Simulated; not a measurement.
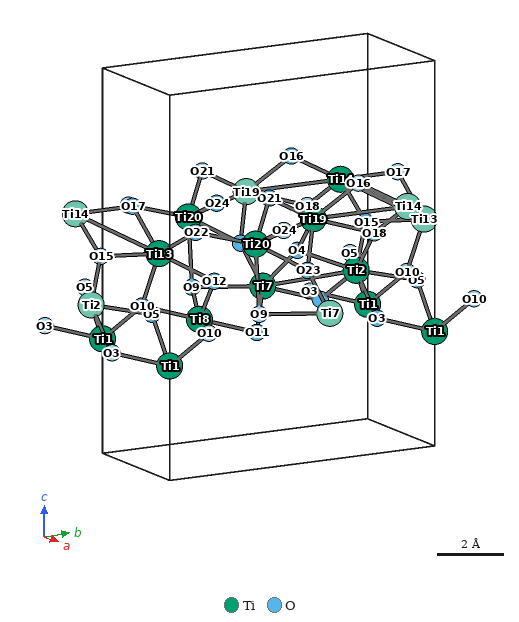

Figure 1. The input geometry (ball-and-stick view of the cell of the calculation, with the vacuum cut short, seen slightly off an axis; neighbours outside the cell are drawn fainter; atoms are numbered from 1 in the order of the input).

## TiO2: molecular dynamics (part 1 of 4)

TiO2 (slab, 24 atoms in the cell), computed with DFT PBE-D3(BJ), scalar-relativistic, plane waves, PAW, PAW set soft_1, no spin polarisation.

The structure derives from an entry of the Crystallography Open Database. The input holds or restrains some coordinates. It belongs to a series of runs on one base structure; here: dynamics from the start. Figures and captions count atoms from 1; the log counts them from 0 in places.

Log
```
Warning: md: disabling space-group detection — thermal motion breaks the input geometry's symmetry, so no spatial operation reduces the k-mesh or symmetrises the density; time reversal is kept, so that k and −k are solved as one point where they differ and the mesh holds both, and exact exchange and, on two spinor components, a DFT+U term hold to it where the run has them: on two components no moment then forms, and a state that bears one, which a typed moment (crystal.atoms[].spin; refused beside efield: under a hybrid functional) reaches, can lie lower, under hf by electronvolts; crystal.symmetry.detect: false (a key that needs symmetry detection or time reversal refuses this as the deck is read) with time_reversal: false beside it drops time reversal too
Engine: dft, x86_64-unknown-linux-gnu
Pseudopotentials: kind: paw
Pseudopotential: Ti, paw, valence charge 12, recommended cutoff 420 eV (normal), [file]
Pseudopotential: O, paw, valence charge 6, recommended cutoff 420 eV (normal), [file]
Functional definition: PBE
  parameter kappa = 0.804
  parameter beta = 0.06672455060314922
  exchange = pbe_x(kappa = kappa, mu = beta*pi^2/3)
  correlation = pbe_c(beta = beta)
Crystal: 24 atoms, lattice volume = 911.441 Å³
Basis set: ecut = 420 eV, 17769 PW (Γ), exchange–correlation on 72×144×240 points (8 copies of the dense FFT grid, shifted against one another)
Bands: 120, of which v1, the nominal top of the filled ones, is band 96 counted from 1 (95 counted from 0)
Symmetry: 1 space group operations
k-points: 2
Non-local potential: Ti, projectors of the file, l = 0: 3, l = 1: 2, l = 2: 3, l = 3: 1
Non-local potential: O, projectors of the file, l = 0: 2, l = 1: 2, l = 2: 1
PAW form: soft (Blöchl's): semilocal exchange-correlation on the pseudo side does not see the compensation charge
PAW one-centre angular grid: Ti, 590 points (default); XC on 64 Gauss nodes
PAW one-centre angular grid: O, 110 points (default); XC on 64 Gauss nodes
Initial density: superposition of atomic densities (neutral atoms: chi_scale 0, normalization atom)
Initial wavefunctions: pseudopotential atomic-orbital guess
Functional: x = pbe(κ = 0.804, μ = 0.2195149727645171), c = pbe(β = 0.06672455060314922)
SCF iter   1: F=—  HF=-29143.892551 eV  |F-HF|=—  |Δ(HF+E_count)|=         —  Δρ=1.32e-1  dr2=1.91e2  ethr=3.10e-3  ⟨swp⟩=5.5  Hψ=888  notcnv=0  defer=4
preconditioner: auto → Resta (q_TF=auto, 2.105 Å⁻¹)  ε∞=2.2  [insulator: Δε(μ)=6.133 eV  Ē_g=12.598 eV  σ=0.020 eV  W_gap=1.00  n_scr=144 (ndim 8)  ℏωp=13.9 eV  f_vac=0.583  D(μ)=0.00/eV (n_scr^D=0)  ε∞_Penn≈2.2  vacuum switching on, ρ_ref=1.2e-2 e/Å³]
SCF iter   2: F=—  HF=-29159.421809 eV  |F-HF|=—  |Δ(HF+E_count)|=    1.55e1  Δρ=2.58e-1  dr2=1.07e3  ethr=3.10e-3  ⟨swp⟩=5.0  Hψ=643  notcnv=0  defer=33  recentre
preconditioner: auto → LDOS  [metal: Δε(μ)=0.034 eV  Ē_g=7.757 eV  σ=0.020 eV  W_gap=0.40  n_scr=144 (ndim 8)  ℏωp=13.9 eV  f_vac=0.599  D(μ)=23.63/eV (n_scr^D=152)  β→1.0]
SCF iter   3: F=—  HF=-29114.137481 eV  |F-HF|=—  |Δ(HF+E_count)|=    4.53e1  Δρ=7.44e-2  dr2=7.29e1  ethr=3.10e-3  ⟨swp⟩=6.5  Hψ=927  notcnv=0  defer=22
SCF iter   4: F=—  HF=-29103.576306 eV  |F-HF|=—  |Δ(HF+E_count)|=    1.06e1  Δρ=3.96e-2  dr2=2.49e1  ethr=3.10e-3  ⟨swp⟩=5.0  Hψ=534  notcnv=0  defer=31
SCF iter   5: F=—  HF=-29101.507083 eV  |F-HF|=—  |Δ(HF+E_count)|=    2.07e0  Δρ=2.73e-2  dr2=1.17e1  ethr=3.10e-3  ⟨swp⟩=4.0  Hψ=453  notcnv=0  defer=30
SCF iter   6: F=—  HF=-29100.255818 eV  |F-HF|=—  |Δ(HF+E_count)|=    1.25e0  Δρ=1.45e-2  dr2=3.12e0  ethr=3.10e-3  ⟨swp⟩=3.5  Hψ=448  notcnv=0  defer=40
SCF iter   7: F=—  HF=-29099.947271 eV  |F-HF|=—  |Δ(HF+E_count)|=   3.09e-1  Δρ=7.22e-3  dr2=7.46e-1  ethr=1.63e-3  ⟨swp⟩=3.0  Hψ=310  notcnv=0  defer=40
SCF iter   8: F=—  HF=-29099.858823 eV  |F-HF|=—  |Δ(HF+E_count)|=   8.84e-2  Δρ=2.59e-3  dr2=8.01e-2  ethr=3.89e-4  ⟨swp⟩=5.0  Hψ=292  notcnv=0  defer=38
SCF iter   9: F=—  HF=-29099.877733 eV  |F-HF|=—  |Δ(HF+E_count)|=   1.89e-2  Δρ=7.20e-3  dr2=1.42e0  ethr=4.17e-5  ⟨swp⟩=4.0  Hψ=342  notcnv=0  defer=38  recentre
SCF iter  10: F=—  HF=-29099.852529 eV  |F-HF|=—  |Δ(HF+E_count)|=   2.52e-2  Δρ=1.56e-3  dr2=4.27e-2  ethr=4.17e-5  ⟨swp⟩=3.0  Hψ=377  notcnv=0  defer=38
SCF iter  11: F=—  HF=-29099.848641 eV  |F-HF|=—  |Δ(HF+E_count)|=   3.89e-3  Δρ=1.20e-3  dr2=2.01e-2  ethr=2.22e-5  ⟨swp⟩=3.5  Hψ=316  notcnv=0  defer=38
SCF iter  12: F=—  HF=-29099.846007 eV  |F-HF|=—  |Δ(HF+E_count)|=   2.63e-3  Δρ=4.17e-4  dr2=3.61e-3  ethr=1.04e-5  ⟨swp⟩=2.0  Hψ=306  notcnv=0  defer=38
SCF iter  13: F=—  HF=-29099.845882 eV  |F-HF|=—  |Δ(HF+E_count)|=   1.25e-4  Δρ=3.04e-4  dr2=2.66e-3  ethr=1.88e-6  ⟨swp⟩=2.0  Hψ=279  notcnv=0  defer=38
SCF iter  14: F=—  HF=-29099.845735 eV  |F-HF|=—  |Δ(HF+E_count)|=   1.46e-4  Δρ=2.00e-4  dr2=9.65e-4  ethr=1.39e-6  ⟨swp⟩=1.0  Hψ=202  notcnv=0  defer=38
SCF iter  15: F=—  HF=-29099.845680 eV  |F-HF|=—  |Δ(HF+E_count)|=   5.52e-5  Δρ=1.03e-4  dr2=2.47e-4  ethr=5.03e-7  ⟨swp⟩=1.0  Hψ=202  notcnv=0  defer=38
SCF iter  16: F=—  HF=-29099.845716 eV  |F-HF|=—  |Δ(HF+E_count)|=   3.61e-5  Δρ=3.99e-5  dr2=2.17e-5  ethr=1.28e-7  ⟨swp⟩=2.0  Hψ=234  notcnv=0  defer=38
SCF iter  17: F=—  HF=-29099.845934 eV  |F-HF|=—  |Δ(HF+E_count)|=   2.18e-4  Δρ=2.17e-5  dr2=5.11e-6  ethr=1.13e-8  ⟨swp⟩=2.0  Hψ=335  notcnv=0  defer=38
SCF iter  18: F=—  HF=-29099.845938 eV  |F-HF|=—  |Δ(HF+E_count)|=   3.41e-6  Δρ=9.48e-6  dr2=1.35e-6  ethr=2.66e-9  ⟨swp⟩=2.0  Hψ=299  notcnv=0  defer=38
SCF iter  19: F=—  HF=-29099.845939 eV  |F-HF|=—  |Δ(HF+E_count)|=   9.53e-7  Δρ=5.78e-6  dr2=3.50e-7  ethr=7.04e-10  ⟨swp⟩=2.0  Hψ=297  notcnv=0  defer=38
SCF iter  20: F=—  HF=-29099.845940 eV  |F-HF|=—  |Δ(HF+E_count)|=   7.45e-7  Δρ=3.37e-6  dr2=9.14e-8  ethr=1.82e-10  ⟨swp⟩=2.0  Hψ=299  notcnv=0  defer=38
SCF iter  21: F=-29099.845940 eV  HF=-29099.845940 eV  |F-HF|=1.33e-7  |Δ(HF+E_count)|=   4.49e-7  Δρ=1.42e-6  dr2=2.27e-8  ethr=1.25e-11  ⟨swp⟩=3.0  Hψ=855  notcnv=0
SCF 1 converged in 21 iterations: F = -29099.845940 eV  dr2 = 2.27e-8
  greatest PAW one-centre occupation: 0.999 electrons in one spin orbital (limit 2), on the Ti atom at site 1 (counted from 0), in its partial waves of l = 0
md step     0: t =     0.00 fs  T =  1800.0 K  F+E_penalty+E_count = -29099.84594010 eV  E_kin = 3.722688 eV  conserved = -29096.12325213 eV  (21 SCF iters)
Initial density: handed on by an earlier stage of this run
Initial wavefunctions: those handed on with the density
iter 1 solved again at ethr=1.31e-5 eV; its pass at ethr=3.10e-3 eV (dr2=2.52e-2 eV) is discarded
SCF iter   1: F=—  HF=-29099.837722 eV  |F-HF|=—  |Δ(HF+E_count)|=         —  Δρ=1.50e-3  dr2=2.59e-2  ethr=1.31e-5  ⟨swp⟩=6.5  Hψ=1103  notcnv=0  defer=4
preconditioner: auto → Resta (q_TF=auto, 2.105 Å⁻¹)  ε∞=3.5  [insulator: Δε(μ)=0.250 eV  Ē_g=8.871 eV  σ=0.020 eV  W_gap=1.00  n_scr=144 (ndim 8)  ℏωp=13.9 eV  f_vac=0.632  D(μ)=0.21/eV (n_scr^D=0)  ε∞_Penn≈3.5  vacuum switching on, ρ_ref=5.7e-3 e/Å³]
SCF iter   2: F=—  HF=-29099.832139 eV  |F-HF|=—  |Δ(HF+E_count)|=   5.58e-3  Δρ=9.92e-4  dr2=1.08e-2  ethr=1.31e-5  ⟨swp⟩=4.5  Hψ=413  notcnv=0  defer=19
SCF iter   3: F=—  HF=-29099.831301 eV  |F-HF|=—  |Δ(HF+E_count)|=   8.38e-4  Δρ=8.32e-4  dr2=9.19e-3  ethr=5.63e-6  ⟨swp⟩=3.0  Hψ=438  notcnv=0  defer=19
SCF iter   4: F=—  HF=-29099.830291 eV  |F-HF|=—  |Δ(HF+E_count)|=   1.01e-3  Δρ=4.25e-4  dr2=2.63e-3  ethr=4.79e-6  ⟨swp⟩=2.0  Hψ=336  notcnv=0  defer=19
SCF iter   5: F=—  HF=-29099.830112 eV  |F-HF|=—  |Δ(HF+E_count)|=   1.79e-4  Δρ=2.06e-4  dr2=4.76e-4  ethr=1.37e-6  ⟨swp⟩=2.0  Hψ=328  notcnv=0  defer=19
SCF iter   6: F=—  HF=-29099.830093 eV  |F-HF|=—  |Δ(HF+E_count)|=   1.90e-5  Δρ=8.81e-5  dr2=4.52e-5  ethr=2.48e-7  ⟨swp⟩=1.5  Hψ=253  notcnv=0  defer=19
[...]
md step     1: t =     1.00 fs  T =  1792.5 K  F+E_penalty+E_count = -29099.83031986 eV  E_kin = 3.707139 eV  conserved = -29096.12318045 eV  (12 SCF iters)
[... from here on the SCF iterations and repeated set-up lines of each step are left out, up to the last step ...]
md step     2: t =     2.00 fs  T =  1770.8 K  F+E_penalty+E_count = -29099.78525186 eV  E_kin = 3.662255 eV  conserved = -29096.12299721 eV  (12 SCF iters)
md step     3: t =     3.00 fs  T =  1736.2 K  F+E_penalty+E_count = -29099.71349281 eV  E_kin = 3.590768 eV  conserved = -29096.12272518 eV  (12 SCF iters)
md step     4: t =     4.00 fs  T =  1690.8 K  F+E_penalty+E_count = -29099.61921493 eV  E_kin = 3.496823 eV  conserved = -29096.12239205 eV  (12 SCF iters)
md step     5: t =     5.00 fs  T =  1637.0 K  F+E_penalty+E_count = -29099.50758810 eV  E_kin = 3.385559 eV  conserved = -29096.12202947 eV  (6 SCF iters)
md step     6: t =     6.00 fs  T =  1577.6 K  F+E_penalty+E_count = -29099.38429972 eV  E_kin = 3.262629 eV  conserved = -29096.12167028 eV  (5 SCF iters)
md step     7: t =     7.00 fs  T =  1515.2 K  F+E_penalty+E_count = -29099.25505458 eV  E_kin = 3.133712 eV  conserved = -29096.12134269 eV  (5 SCF iters)
md step     8: t =     8.00 fs  T =  1452.5 K  F+E_penalty+E_count = -29099.12511064 eV  E_kin = 3.004041 eV  conserved = -29096.12106993 eV  (4 SCF iters)
md step     9: t =     9.00 fs  T =  1391.6 K  F+E_penalty+E_count = -29098.99890592 eV  E_kin = 2.878038 eV  conserved = -29096.12086792 eV  (3 SCF iters)
md step    10: t =    10.00 fs  T =  1334.1 K  F+E_penalty+E_count = -29098.87981805 eV  E_kin = 2.759079 eV  conserved = -29096.12073924 eV  (12 SCF iters)
md step    11: t =    11.00 fs  T =  1281.0 K  F+E_penalty+E_count = -29098.77007913 eV  E_kin = 2.649402 eV  conserved = -29096.12067747 eV  (5 SCF iters)
md step    12: t =    12.00 fs  T =  1233.1 K  F+E_penalty+E_count = -29098.67084855 eV  E_kin = 2.550179 eV  conserved = -29096.12066925 eV  (6 SCF iters)
md step    13: t =    13.00 fs  T =  1190.3 K  F+E_penalty+E_count = -29098.58241400 eV  E_kin = 2.461716 eV  conserved = -29096.12069826 eV  (5 SCF iters)
md step    14: t =    14.00 fs  T =  1152.5 K  F+E_penalty+E_count = -29098.50440823 eV  E_kin = 2.383651 eV  conserved = -29096.12075742 eV  (5 SCF iters)
md step    15: t =    15.00 fs  T =  1119.4 K  F+E_penalty+E_count = -29098.43593311 eV  E_kin = 2.315092 eV  conserved = -29096.12084160 eV  (7 SCF iters)
md step    16: t =    16.00 fs  T =  1090.2 K  F+E_penalty+E_count = -29098.37565968 eV  E_kin = 2.254717 eV  conserved = -29096.12094301 eV  (6 SCF iters)
md step    17: t =    17.00 fs  T =  1064.2 K  F+E_penalty+E_count = -29098.32196672 eV  E_kin = 2.200915 eV  conserved = -29096.12105139 eV  (7 SCF iters)
md step    18: t =    18.00 fs  T =  1040.5 K  F+E_penalty+E_count = -29098.27308427 eV  E_kin = 2.151925 eV  conserved = -29096.12115935 eV  (7 SCF iters)
md step    19: t =    19.00 fs  T =  1018.3 K  F+E_penalty+E_count = -29098.22721543 eV  E_kin = 2.105953 eV  conserved = -29096.12126263 eV  (7 SCF iters)
md step    20: t =    20.00 fs  T =   996.7 K  F+E_penalty+E_count = -29098.18263038 eV  E_kin = 2.061275 eV  conserved = -29096.12135584 eV  (24 SCF iters)
md step    21: t =    21.00 fs  T =   974.9 K  F+E_penalty+E_count = -29098.13773798 eV  E_kin = 2.016301 eV  conserved = -29096.12143688 eV  (9 SCF iters)
md step    22: t =    22.00 fs  T =   952.4 K  F+E_penalty+E_count = -29098.09114304 eV  E_kin = 1.969639 eV  conserved = -29096.12150437 eV  (9 SCF iters)
md step    23: t =    23.00 fs  T =   928.4 K  F+E_penalty+E_count = -29098.04169475 eV  E_kin = 1.920140 eV  conserved = -29096.12155456 eV  (8 SCF iters)
md step    24: t =    24.00 fs  T =   902.7 K  F+E_penalty+E_count = -29097.98853178 eV  E_kin = 1.866948 eV  conserved = -29096.12158403 eV  (9 SCF iters)
md step    25: t =    25.00 fs  T =   874.9 K  F+E_penalty+E_count = -29097.93112437 eV  E_kin = 1.809533 eV  conserved = -29096.12159120 eV  (8 SCF iters)
md step    26: t =    26.00 fs  T =   845.1 K  F+E_penalty+E_count = -29097.86931058 eV  E_kin = 1.747736 eV  conserved = -29096.12157466 eV  (5 SCF iters)
md step    27: t =    27.00 fs  T =   813.2 K  F+E_penalty+E_count = -29097.80332163 eV  E_kin = 1.681788 eV  conserved = -29096.12153397 eV  (7 SCF iters)
md step    28: t =    28.00 fs  T =   779.6 K  F+E_penalty+E_count = -29097.73378935 eV  E_kin = 1.612319 eV  conserved = -29096.12147008 eV  (5 SCF iters)
md step    29: t =    29.00 fs  T =   744.8 K  F+E_penalty+E_count = -29097.66172716 eV  E_kin = 1.540341 eV  conserved = -29096.12138577 eV  (11 SCF iters)
md step    30: t =    30.00 fs  T =   709.4 K  F+E_penalty+E_count = -29097.58848067 eV  E_kin = 1.467194 eV  conserved = -29096.12128709 eV  (21 SCF iters)
md step    31: t =    31.00 fs  T =   674.3 K  F+E_penalty+E_count = -29097.51564448 eV  E_kin = 1.394464 eV  conserved = -29096.12118047 eV  (9 SCF iters)
md step    32: t =    32.00 fs  T =   640.1 K  F+E_penalty+E_count = -29097.44494832 eV  E_kin = 1.323875 eV  conserved = -29096.12107376 eV  (9 SCF iters)
md step    33: t =    33.00 fs  T =   607.9 K  F+E_penalty+E_count = -29097.37812673 eV  E_kin = 1.257151 eV  conserved = -29096.12097606 eV  (8 SCF iters)
md step    34: t =    34.00 fs  T =   578.2 K  F+E_penalty+E_count = -29097.31678770 eV  E_kin = 1.195894 eV  conserved = -29096.12089358 eV  (5 SCF iters)
md step    35: t =    35.00 fs  T =   551.9 K  F+E_penalty+E_count = -29097.26230511 eV  E_kin = 1.141474 eV  conserved = -29096.12083099 eV  (7 SCF iters)
md step    36: t =    36.00 fs  T =   529.4 K  F+E_penalty+E_count = -29097.21575773 eV  E_kin = 1.094969 eV  conserved = -29096.12078869 eV  (7 SCF iters)
md step    37: t =    37.00 fs  T =   511.2 K  F+E_penalty+E_count = -29097.17792998 eV  E_kin = 1.057168 eV  conserved = -29096.12076177 eV  (7 SCF iters)
md step    38: t =    38.00 fs  T =   497.4 K  F+E_penalty+E_count = -29097.14937280 eV  E_kin = 1.028629 eV  conserved = -29096.12074358 eV  (7 SCF iters)
md step    39: t =    39.00 fs  T =   488.2 K  F+E_penalty+E_count = -29097.13050230 eV  E_kin = 1.009775 eV  conserved = -29096.12072690 eV  (6 SCF iters)
md step    40: t =    40.00 fs  T =   484.0 K  F+E_penalty+E_count = -29097.12168974 eV  E_kin = 1.000980 eV  conserved = -29096.12070941 eV  (16 SCF iters)
md step    41: t =    41.00 fs  T =   484.8 K  F+E_penalty+E_count = -29097.12328842 eV  E_kin = 1.002592 eV  conserved = -29096.12069648 eV  (7 SCF iters)
md step    42: t =    42.00 fs  T =   490.7 K  F+E_penalty+E_count = -29097.13554854 eV  E_kin = 1.014847 eV  conserved = -29096.12070105 eV  (8 SCF iters)
md step    43: t =    43.00 fs  T =   501.7 K  F+E_penalty+E_count = -29097.15840680 eV  E_kin = 1.037664 eV  conserved = -29096.12074231 eV  (6 SCF iters)
md step    44: t =    44.00 fs  T =   517.5 K  F+E_penalty+E_count = -29097.19118967 eV  E_kin = 1.070350 eV  conserved = -29096.12083970 eV  (5 SCF iters)
md step    45: t =    45.00 fs  T =   537.3 K  F+E_penalty+E_count = -29097.23231851 eV  E_kin = 1.111312 eV  conserved = -29096.12100642 eV  (7 SCF iters)
md step    46: t =    46.00 fs  T =   559.9 K  F+E_penalty+E_count = -29097.27913412 eV  E_kin = 1.157893 eV  conserved = -29096.12124102 eV  (6 SCF iters)
md step    47: t =    47.00 fs  T =   583.3 K  F+E_penalty+E_count = -29097.32795070 eV  E_kin = 1.206429 eV  conserved = -29096.12152122 eV  (5 SCF iters)
md step    48: t =    48.00 fs  T =   605.6 K  F+E_penalty+E_count = -29097.37438966 eV  E_kin = 1.252579 eV  conserved = -29096.12181039 eV  (5 SCF iters)
md step    49: t =    49.00 fs  T =   624.6 K  F+E_penalty+E_count = -29097.41391187 eV  E_kin = 1.291840 eV  conserved = -29096.12207230 eV  (4 SCF iters)
md step    50: t =    50.00 fs  T =   638.3 K  F+E_penalty+E_count = -29097.44239200 eV  E_kin = 1.320117 eV  conserved = -29096.12227505 eV  (12 SCF iters)
md step    51: t =    51.00 fs  T =   645.1 K  F+E_penalty+E_count = -29097.45664063 eV  E_kin = 1.334248 eV  conserved = -29096.12239284 eV  (5 SCF iters)
md step    52: t =    52.00 fs  T =   644.2 K  F+E_penalty+E_count = -29097.45480496 eV  E_kin = 1.332392 eV  conserved = -29096.12241276 eV  (5 SCF iters)
md step    53: t =    53.00 fs  T =   635.5 K  F+E_penalty+E_count = -29097.43659206 eV  E_kin = 1.314259 eV  conserved = -29096.12233318 eV  (5 SCF iters)
md step    54: t =    54.00 fs  T =   619.5 K  F+E_penalty+E_count = -29097.40330009 eV  E_kin = 1.281138 eV  conserved = -29096.12216216 eV  (5 SCF iters)
md step    55: t =    55.00 fs  T =   597.5 K  F+E_penalty+E_count = -29097.35767857 eV  E_kin = 1.235761 eV  conserved = -29096.12191736 eV  (4 SCF iters)
md step    56: t =    56.00 fs  T =   571.5 K  F+E_penalty+E_count = -29097.30365824 eV  E_kin = 1.182037 eV  conserved = -29096.12162118 eV  (4 SCF iters)
md step    57: t =    57.00 fs  T =   543.8 K  F+E_penalty+E_count = -29097.24599194 eV  E_kin = 1.124693 eV  conserved = -29096.12129880 eV  (3 SCF iters)
md step    58: t =    58.00 fs  T =   516.8 K  F+E_penalty+E_count = -29097.18984164 eV  E_kin = 1.068863 eV  conserved = -29096.12097861 eV  (5 SCF iters)
md step    59: t =    59.00 fs  T =   493.0 K  F+E_penalty+E_count = -29097.14034436 eV  E_kin = 1.019657 eV  conserved = -29096.12068750 eV  (5 SCF iters)
md step    60: t =    60.00 fs  T =   474.7 K  F+E_penalty+E_count = -29097.10218693 eV  E_kin = 0.981738 eV  conserved = -29096.12044846 eV  (11 SCF iters)
md step    61: t =    61.00 fs  T =   463.7 K  F+E_penalty+E_count = -29097.07922352 eV  E_kin = 0.958943 eV  conserved = -29096.12028070 eV  (5 SCF iters)
md step    62: t =    62.00 fs  T =   461.3 K  F+E_penalty+E_count = -29097.07416907 eV  E_kin = 0.953972 eV  conserved = -29096.12019719 eV  (5 SCF iters)
md step    63: t =    63.00 fs  T =   468.1 K  F+E_penalty+E_count = -29097.08839756 eV  E_kin = 0.968195 eV  conserved = -29096.12020300 eV  (4 SCF iters)
md step    64: t =    64.00 fs  T =   484.3 K  F+E_penalty+E_count = -29097.12186283 eV  E_kin = 1.001568 eV  conserved = -29096.12029449 eV  (3 SCF iters)
md step    65: t =    65.00 fs  T =   509.0 K  F+E_penalty+E_count = -29097.17314359 eV  E_kin = 1.052682 eV  conserved = -29096.12046191 eV  (5 SCF iters)
md step    66: t =    66.00 fs  T =   541.0 K  F+E_penalty+E_count = -29097.23959938 eV  E_kin = 1.118909 eV  conserved = -29096.12069083 eV  (5 SCF iters)
md step    67: t =    67.00 fs  T =   578.6 K  F+E_penalty+E_count = -29097.31761268 eV  E_kin = 1.196650 eV  conserved = -29096.12096245 eV  (4 SCF iters)
md step    68: t =    68.00 fs  T =   619.7 K  F+E_penalty+E_count = -29097.40288982 eV  E_kin = 1.281634 eV  conserved = -29096.12125587 eV  (4 SCF iters)
md step    69: t =    69.00 fs  T =   662.1 K  F+E_penalty+E_count = -29097.49079314 eV  E_kin = 1.369243 eV  conserved = -29096.12154980 eV  (5 SCF iters)
md step    70: t =    70.00 fs  T =   703.5 K  F+E_penalty+E_count = -29097.57668233 eV  E_kin = 1.454859 eV  conserved = -29096.12182340 eV  (12 SCF iters)
md step    71: t =    71.00 fs  T =   741.8 K  F+E_penalty+E_count = -29097.65624861 eV  E_kin = 1.534191 eV  conserved = -29096.12205714 eV  (6 SCF iters)
automatic band count: iteration 1 solves 111 bands in place of 120: the levels show a gap, and the empty bands left out lie too high to hold charge; the band table lists the bands solved (type
[...]
SCF iter  11: F=—  HF=-29097.964726 eV  |F-HF|=—  |Δ(HF+E_count)|=   1.67e-6  Δρ=9.44e-6  dr2=1.46e-6  ethr=1.31e-9  ⟨swp⟩=2.0  Hψ=290  notcnv=0  defer=35
SCF iter  12: F=—  HF=-29097.964727 eV  |F-HF|=—  |Δ(HF+E_count)|=   9.08e-7  Δρ=4.11e-6  dr2=2.37e-7  ethr=7.61e-10  ⟨swp⟩=2.0  Hψ=286  notcnv=0  defer=35
SCF iter  13: F=—  HF=-29097.964727 eV  |F-HF|=—  |Δ(HF+E_count)|=   2.47e-7  Δρ=2.85e-6  dr2=1.17e-7  ethr=1.24e-10  ⟨swp⟩=2.0  Hψ=298  notcnv=0  defer=35
SCF iter  14: F=—  HF=-29097.964727 eV  |F-HF|=—  |Δ(HF+E_count)|=   1.36e-7  Δρ=1.69e-6  dr2=3.31e-8  ethr=6.11e-11  ⟨swp⟩=2.0  Hψ=295  notcnv=0  defer=35
SCF iter  15: F=-29097.964727 eV  HF=-29097.964727 eV  |F-HF|=6.82e-8  |Δ(HF+E_count)|=   1.12e-7  Δρ=1.12e-6  dr2=1.42e-8  ethr=1.25e-11  ⟨swp⟩=4.0  Hψ=717  notcnv=0
SCF 191 converged in 15 iterations: F = -29097.964727 eV  dr2 = 1.42e-8
md step   190: t =   190.00 fs  T =   891.4 K  F+E_penalty+E_count = -29097.96472745 eV  E_kin = 1.843658 eV  conserved = -29096.12106920 eV  (15 SCF iters)
```

Cost: the PBE-D3(BJ) dynamics run behind this (24 atoms in its input) took 17 min (wall time) on 2 threads of Intel Xeon Platinum 8375C (Ice Lake), with a peak memory of 1.5 GiB. Command: `dft run input.yaml --threads 2 --pin off --max-ram 5120MiB --backend cpu --events-out ev --progress --plain --runs-dir out`. The host was shared with other jobs. The program was a development build.
